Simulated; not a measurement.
# ZrRh(100) (Pm-3m bulk, 8 atomic planes (those closer than 0.6 Å count as one), 11 Å, Rh-terminated): simulated STM

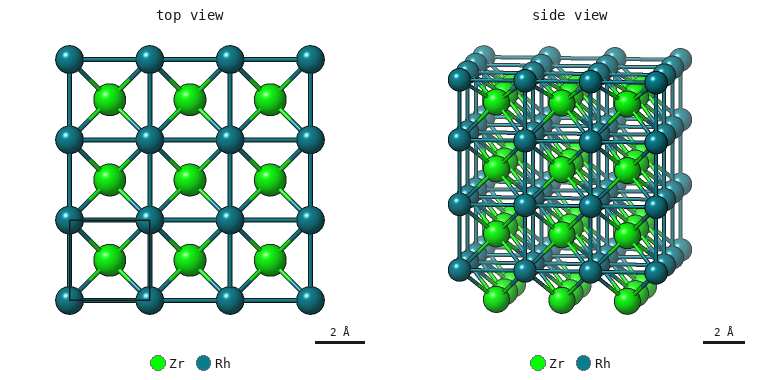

The relaxed structure from above and from the side.

All numbers here come from DFT PBE, scalar-relativistic, plane waves, PAW. Cutoff 420 eV, 15 × 15 k-points, Gaussian smearing 0.1 eV, dipole correction. The slab is a cut without reconstruction beyond its cell, at the source's lattice constants, with its lower half held fixed and the rest relaxed. No spin polarisation. The run couldn't confirm all of its levels under its output density. The run warns that the functional's potential is rough in the thin density of the vacuum, where the tip is; weak contrasts and barriers may feel it.

Model: Tersoff–Hamann, s-wave tip, no tip–sample forces. Bias windows are sharp sums over the levels of the k mesh.

Input file:

```yaml
crystal:
  lattice:
    - [3.295, 0.0, 0.0]
    - [0.0, 3.295, 0.0]
    - [0.0, 0.0, 29.5324997244]
  atoms:
    - { symbol: Zr, position: [0.5, 0.5, 0.3047490082] }
    - { symbol: Rh, position: [0.0, 0.0, 0.3605349987] }
    - { symbol: Zr, position: [0.5, 0.5, 0.4163209992] }
    - { symbol: Rh, position: [0.0, 0.0, 0.4721069997] }
    - { symbol: Zr, position: [0.5, 0.5, 0.5270365421] }
    - { symbol: Rh, position: [0.0, 0.0, 0.582012268] }
    - { symbol: Zr, position: [0.5, 0.5, 0.640565867] }
    - { symbol: Rh, position: [0.0, 0.0, 0.6840118043] }
basis:
  ecutwfc: 420.0
  fft_grid_basis: typed
kpoints:
  mp_grid: { grid: [15, 15, 1] }
hamiltonian:
  xc: pbe
scf:
  occupations: { method: gaussian, width: 0.1 }
output:
  forces: true
  eigenvalues: true
  band_densities:
    - { e_range: [-2.0, -1.0] }
    - { e_range: [-1.0, -0.5] }
    - { e_range: [-0.5, -0.25] }
    - { e_range: [-0.25, 0.0] }
    - { e_range: [0.0, 0.25] }
    - { e_range: [0.25, 0.5] }
    - { e_range: [0.5, 1.0] }
    - { e_range: [1.0, 1.5] }
  band_residual_tolerance: 1.0e-05
  write_potential: true
  elf: true
  write_density: true
  volumetric_format: npy
efield:
  axis: 3
  dipole_correction: true
  ramp_width: 0.04
checkpoint:
  read: start.run
  write: ck
  compress: false
  write_wavefunctions: false
  write_every: 100000
```

Run with:

```sh
dft run input.yaml --threads 1 --pin off --max-ram 2211MiB --backend cpu --events-out ev --progress --plain --runs-dir out
```

This last single point, started from the relaxation's saved density, took 2.8 min on 1 thread of Intel(R) Xeon(R) Platinum 8259CL CPU @ 2.50GHz (Skylake/Cascade Lake), with other jobs on the host, peak memory 1 GiB.

Part 1: One image

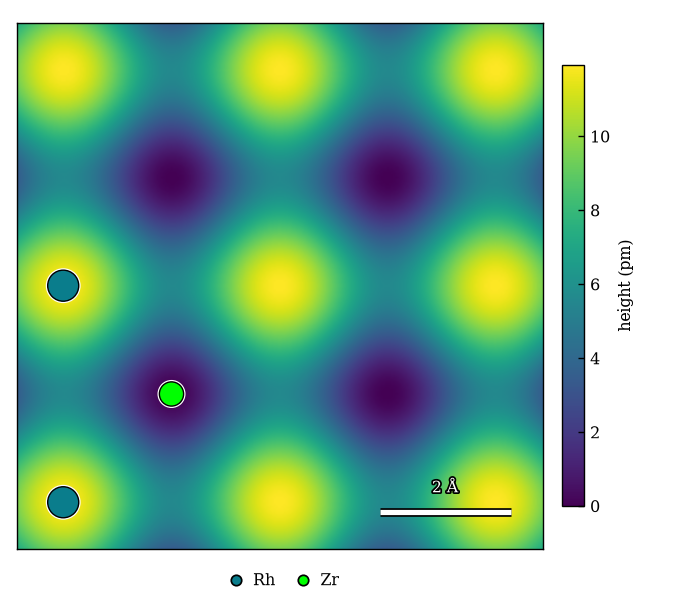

Constant-current image at a set point of 1.7 × 10⁻⁴ e/Å³ of this surface, sample bias +1.50 V. The atoms seen from above are drawn over one corner (deeper ones smaller).

Q: What lies under the maxima and minima of this image?

A: The brightest spots lie over the top Rh atoms; the darkest points are over the Zr atoms 1.3 Å below the top plane. The corrugation is 12 pm at a mean tip height of 4.0 Å.

Part 2: Approach curves

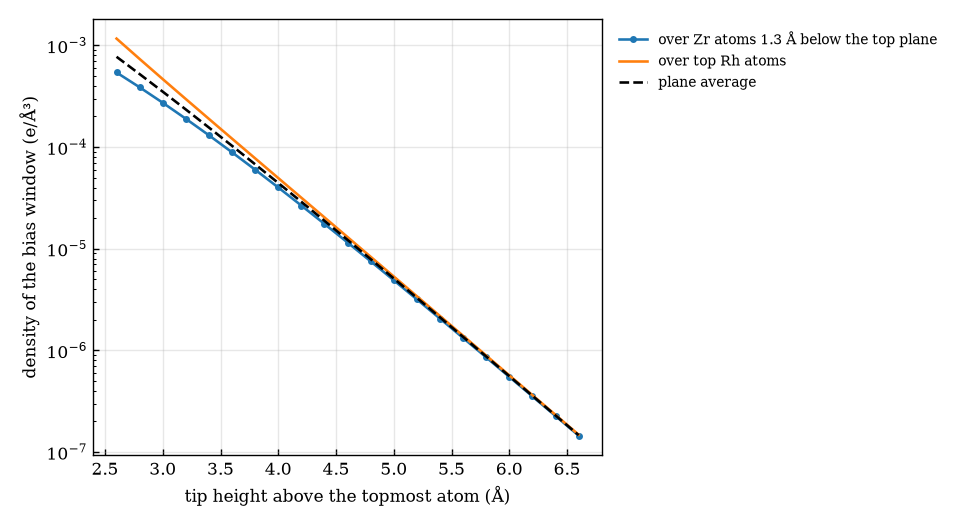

Approach curves over this surface at a sample bias of −0.25 V.

Q: How fast does the current decay, and what apparent barrier height does that imply?

A: Near 4 Å the plane average falls as exp(−2.12 z/Å), a factor of 8.3 per ångström, which gives an apparent barrier of 4.3 eV (0.952 eV Å² times the slope squared). The vacuum level lies 4.43 eV above zero bias. The apparent barrier is close to 4.43 eV.

Part 3: Barrier map

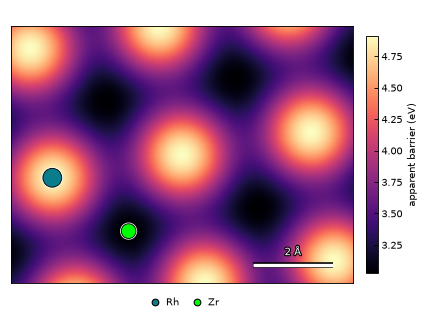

Map of the apparent barrier height, 0.952 eV Å² × (d ln I/dz)², 3.0 Å above this surface at −0.25 V; lighter colours are higher.

Q: Where is the apparent barrier highest and lowest, and over what range?

A: It is highest, 4.9 eV, over the top Rh atoms, and lowest, 3.0 eV, over the Zr atoms 1.3 Å below the top plane. The vacuum level lies 4.43 eV above zero bias.

Part 4: Bias series

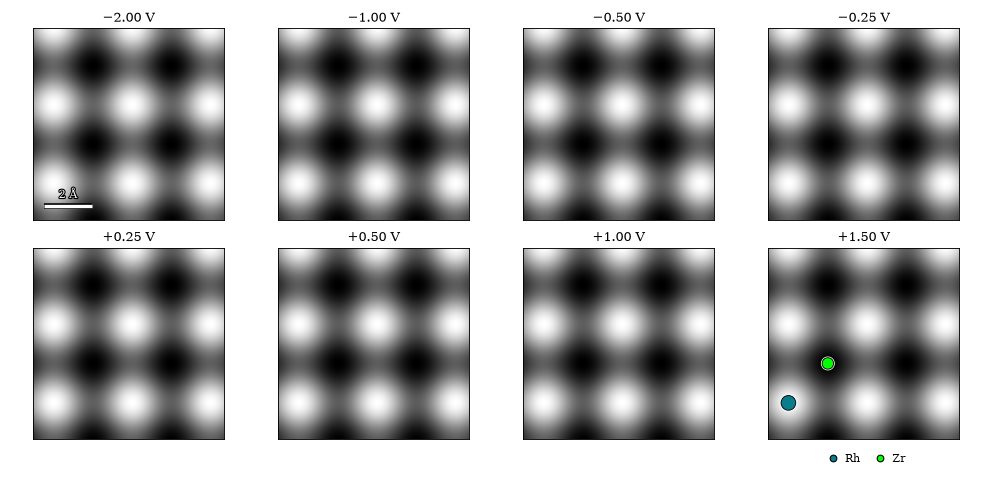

Constant-height images of this surface at 8 sample biases, each on its own colour scale; the last has the atoms seen from above drawn over one corner (deeper ones smaller).

Q: How do the images change with bias?

A:
```csv
bias,height (Å),bright/dark,brightest over
−2.00 V,3.5,1.4,top Rh atoms
−1.00 V,3.5,1.4,top Rh atoms
−0.50 V,3.5,1.4,top Rh atoms
−0.25 V,3.5,1.4,top Rh atoms
+0.25 V,3.5,1.5,top Rh atoms
+0.50 V,3.5,1.6,top Rh atoms
+1.00 V,3.5,1.5,top Rh atoms
+1.50 V,3.5,1.4,top Rh atoms
```

The slab has states at the Fermi level, so this model gives a current down to small biases. Its work function (top face) is 4.43 eV.
